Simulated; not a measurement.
# Charge state +1 of V_As in Li3As (P6_3/mmc), part 2 of 2

Wanted: the geometry of V_As at charge +1 in Li3As (P6_3/mmc), and the states that it brings. We take a cell of 72 host atoms with 1 As taken out.

Plane-wave PAW DFT, PBEsol; relaxation and single points of a defect supercell at fixed charge in a uniform background.

So far: The structure; Relaxation, PBEsol.

### 3. Single point on the relaxed structure

Level of this step: plane-wave PAW DFT, PBEsol; single point of a charged defect supercell on the structure relaxed with PBEsol.

This run also reports how far each state near the gap is spread.

File qp1.point/input.yaml:

```yaml
crystal:
  checkpoint: "../qp1.relax.run"
  host: checkpoint
total_charge: 1
basis:
  ecutwfc: 420
  xc_grid: 2
hamiltonian:
  xc: pbesol
kpoints:
  mp_grid: { grid: [1, 1, 1], shift: [0.25, 0.25, 0.25] }
scf:
  occupations: { method: fixed }
  max_iter: 60
output:
  forces: true
  eigenvalues: true
  charged_corrections:
    epsilon: [7.53, 7.53, 7.64]
    static_epsilon: [12.05, 12.05, 12.19]
    defect_position: [0.555556, 0.444444, 0.75]
  eigenstates: { localisation: true }
  populations: true
  band_densities: [{ bands: [v1, v1] }, { bands: [c1, c1] }]
  write_density: true
  write_potential: true
  volumetric_format: npy
  elf: true
checkpoint:
  read: "../qp1.relax.run"
  write: "../qp1.point.run"
  compress: false
  write_wavefunctions: false
  write_every: 100000
```

The run is started by

```
> dft run input.yaml --threads 4 --pin off --max-ram 6594MiB --backend cpu --events-out ev --progress --plain --runs-dir out
```

Numbers of over 12 decimals in the logs are rounded to 6 here.

What it wrote:

```text
[...]
crystal.checkpoint: the structure is that of <dir>, a `relax` run, at its step 4: its result, under pbesol at a charge of 1 e; 71 atoms read, 0 with a starting moment; crystal.structure_sha256 for this input is
[...]
Crystal: 71 atoms, lattice volume = 1128.987 Å³
Basis set: ecut = 420 eV, 22093 PW (Γ), exchange–correlation on 180×180×108 points (8 copies of the dense FFT grid, shifted against one another)
Bands: 279, of which v1, the nominal top of the filled ones, is band 208 counted from 1 (207 counted from 0)
Symmetry: 1 space group operations
[...]
k-points: 1
[...]
Stability of the state it starts from, as read at its close in the unpolarized treatment: not read negative (Ritz values of 1 − χ₀K, real part plus size of imaginary part, from 1.2 to 1.9, by its mixing steps under no symmetry)
[...]
SCF iter   1: F=—  HF=-92836.731496 eV  |F-HF|=—  |Δ(HF+E_count)|=         —  Δρ=1.77e-6  dr2=3.13e-8  ethr=2.38e-11  ⟨swp⟩=3.0  Hψ=669  notcnv=0
[...]
SCF iter   2: F=-92836.731496 eV  HF=-92836.731496 eV  |F-HF|=4.77e-9  |Δ(HF+E_count)|=   6.59e-9  Δρ=1.06e-6  dr2=1.25e-8  ethr=7.52e-12  ⟨swp⟩=6.0  Hψ=1074  notcnv=0
SCF 1 converged in 2 iterations: F = -92836.731496 eV  dr2 = 1.25e-8
[...]
SCF converged after 2 iterations
Free energy (F): -92836.731496 eV
[...]
Internal energy: -92836.731496 eV  (E = F + TS)
E sigma→0 (E₀):  -92836.731496 eV
Fermi energy:    4.287324 eV
[...]
--- Forces (eV/Å), atoms counted from 1 ---
  atom   1  Li     0.00120791    -0.00011686    -0.00163953
  atom   2  Li     0.00186218    -0.00109601    -0.00028264
  [... 24 atoms left out ...]
  atom  27  Li    -0.00214894     0.00275223    -0.00158910
  [... 2 atoms left out ...]
  atom  30  Li     0.00140022    -0.00075565     0.00172575
  [... 3 atoms left out ...]
  atom  34  Li     0.00115681     0.00143670     0.00042611
  atom  35  Li     0.00089938    -0.00093580     0.00114007
  atom  36  Li    -0.00240624     0.00021327     0.00450224
  atom  37  Li    -0.00161379    -0.00169798    -0.00112648
  atom  38  Li     0.00130871    -0.00002508    -0.00271024
  [... 18 atoms left out ...]
  atom  57  Li     0.00023892     0.00095378     0.00014732
  [... 3 atoms left out ...]
  atom  61  Li    -0.00015119    -0.00001734    -0.00137334
  [... 3 atoms left out ...]
  atom  65  Li    -0.00206066    -0.00140643    -0.00134771
  [... 6 atoms left out ...]
  max |Σ_I F_I| component: 9.64e-6 eV/Å
[...]
F Makov-Payne    = n/a  (the rows are of the electrons' constant alone; dft place-levels tells what screens the charge)
[...]
--- Band table (eV) ---
[...]
--- Löwdin populations: 71 sites ---
  site symbol       q [e]
     0     Li      2.4082
     1     Li      2.3969
  [... 24 atoms left out ...]
    26     Li      2.4336
  [... 2 atoms left out ...]
    29     Li      2.4347
  [... 3 atoms left out ...]
    33     Li      2.5219
    34     Li      2.4409
    35     Li      2.4961
    36     Li      2.4955
    37     Li      2.4399
  [... 18 atoms left out ...]
    56     Li      2.5418
  [... 3 atoms left out ...]
    60     Li      2.4342
  [... 3 atoms left out ...]
    64     Li      2.5221
  [... 6 atoms left out ...]
  spilling = 0.010629 (of n_electrons = 416.000000)
--- Band densities, each state counted as filled ---
  window                                       electrons  max residual (eV)  cut levels
  bands: [v1, v1]                               2.000000            7.8e-10           0
  bands: [c1, c1]                               2.000000             3.4e-5           0
```

Run time: 16 s. Hardware: 4 threads of Arm Neoverse V2, shared host; peak memory 1.8 GiB; 60 s of CPU time.

States next to the filling edge at the first k-point, on the run's own zero (eigenstates.tsv). The participation number counts the atoms that a state is spread over, of 71; bands count from 0.

```
spin  band  energy (eV)  occupation  participation  largest share on  share
both   202        3.292        2.00           39.9              As55   0.06
both   203        3.443        2.00           33.1              As15   0.07
both   204        3.519        2.00           30.7              As23   0.08
both   205        3.596        2.00           37.0              As24   0.05
both   206        3.799        2.00           33.6              As54   0.07
both   207        4.287        2.00           18.2              Li57   0.10
both   208        5.314        0.00           38.3              Li37   0.06
both   209        5.622        0.00           51.2              Li30   0.04
both   210        5.694        0.00           47.0              Li40   0.05
both   211        5.899        0.00           41.2               Li2   0.06
both   212        6.031        0.00           54.2              Li65   0.04
```

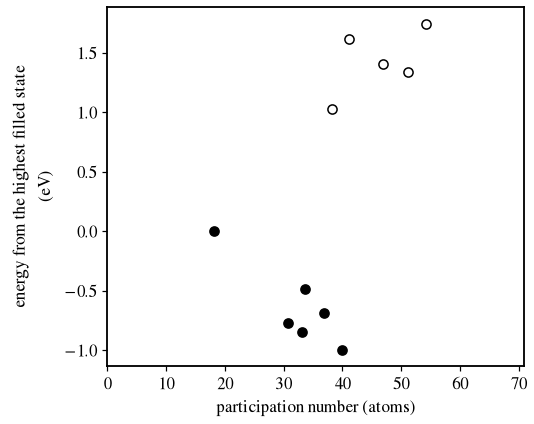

States next to the filling edge at the first k-point: energy against spread. Filled marks are occupied, open marks empty.

Under PBEsol at one point at (¼, ¼, ¼), the highest filled state is spread over 18 of 71 atoms, and the lowest empty one, 1.03 eV above it, is spread over 38 of 71 atoms.

Löwdin populations of the atoms near the centre, and their excess over far atoms of the same element, which can also hold differences between inequivalent host sites (the log counts sites from 0):

```
atom  distance from the centre (Å)  electrons  excess
Li57                          2.37      2.542   0.135
Li34                          2.37      2.522   0.115
Li65                          2.37      2.522   0.115
Li36                          2.57      2.496   0.089
Li37                          2.57      2.495   0.089
Li35                          3.03      2.441   0.034
Li61                          3.03      2.434   0.027
Li27                          3.04      2.434   0.027
```

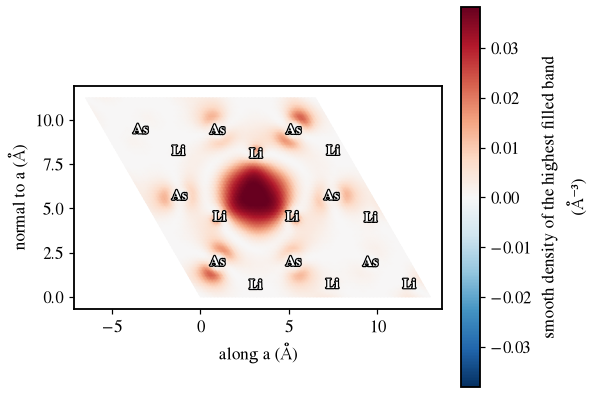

Smooth density of the highest filled band in the ab plane at fractional z = 0.750, through the centre, with atoms of Li and As within 0.45 Å of it.

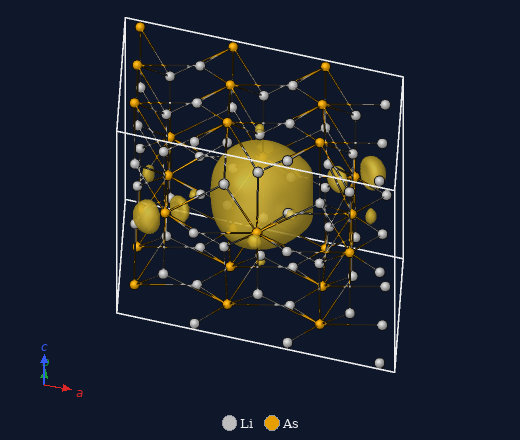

Surface of smooth density of the highest filled band = 0.011 Å⁻³, which holds about 50 % of the integral of its size. Bonds to atoms that aren't drawn are left out.

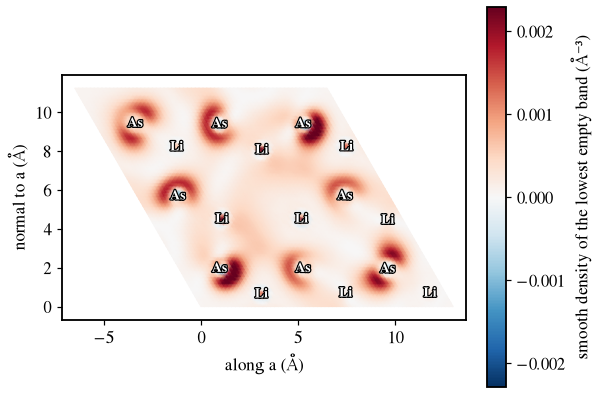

Smooth density of the lowest empty band in the ab plane at fractional z = 0.750, through the centre, with atoms of Li and As within 0.45 Å of it.

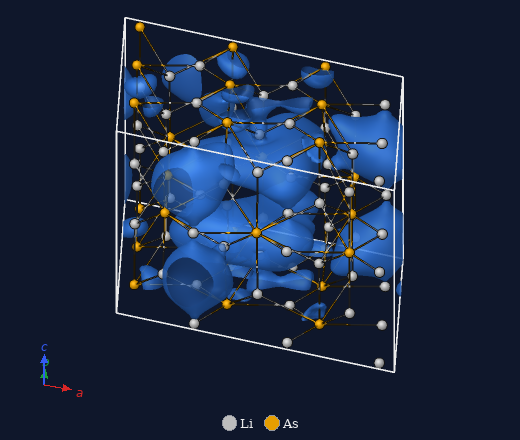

Surface of smooth density of the lowest empty band = 0.0041 Å⁻³, which holds about 50 % of the integral of its size. Bonds to atoms that aren't drawn are left out.

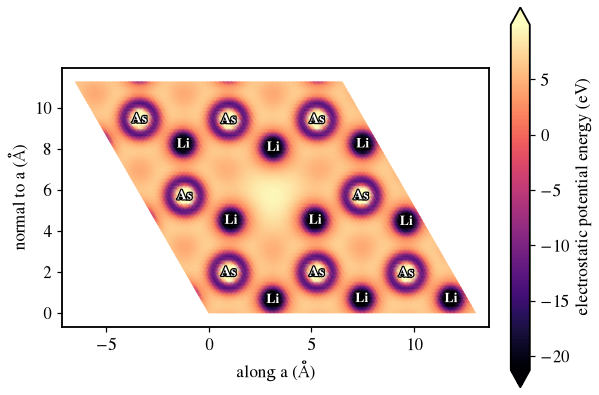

Electrostatic potential energy in the ab plane at fractional z = 0.750, through the centre, with atoms of Li and As within 0.45 Å of it. With pseudopotentials it is smooth inside the atoms' cores, unlike the true potential.

From the caveats of place-levels on the PBEsol run of this state at one point at (¼, ¼, ¼), each cut to its opening words:

- charge +1: how wide its charge is, is not read beside other atoms or cores, and a band state would take no correction

### 4. Summary of results

```yaml
charge: +1
total_moment: none, the run has no spin polarisation
energy_gained_in_the_first_finished_relaxation_of_this_state_as_set_up: 0.64 eV, from the randomly displaced start
largest_displacement_from_the_ideal_sites: 0.26 Å
atoms_nearest_to_the_centre: Li 2.37, Li 2.37, Li 2.37, Li 2.57, Li 2.57, Li 3.03, Li 3.03, Li 3.04, Li 3.04, Li 3.05, Li 3.06 Å
correction_by_place_levels_image_charge_and_alignment_pbesol: -0.09 eV
highest_filled_state_at_the_first_k_point: spread over 18 of 71 atoms
lowest_empty_state_at_the_first_k_point: 1.03 eV above it, spread over 38 of 71 atoms
```

What this shows: At charge +1 the cell relaxes by 0.64 eV from its start (a figure that depends in part on that start) in its first finished relaxation; after the last one (PBEsol) atoms stand up to 0.26 Å from the ideal sites; at the first k-point the highest filled state is spread over 18 of 71 atoms and the lowest empty one lies 1.03 eV above it. place-levels (PBEsol) holds charge +1 at 0 μB, and puts (+2/+1) at -0.24 eV (with band filling) (no change of the lowest state) and (+1/0) at 0.61 eV (with band filling) above the valence top, with a gap of 0.55 eV. The energy fell by 0.639 eV from the randomly displaced start; against the sites as typed, Li58 ends farthest off, by 0.26 Å. Limits: one k-point off the zone centre stands for the whole zone; the images are only 7.7 Å apart; PBEsol makes the gap too small and tends to spread out bound carriers.

[Logs are printed without paths, hosts, clocks, repeated set-up lines and the standing remarks that a program may print on its own settings, such as how far it seeks lower states.]

[Hosts, paths, dates, database ids (printed as entryN), source tags and the programs' standing remarks are cut or masked in the printed files.]

[A defect's name tells the site on which it was built; relaxed atoms can leave that site.]

[For some hosts the program warned that the k-mesh of the response run may be too coarse for force constants and the static dielectric constant; such warnings are not shown here.]
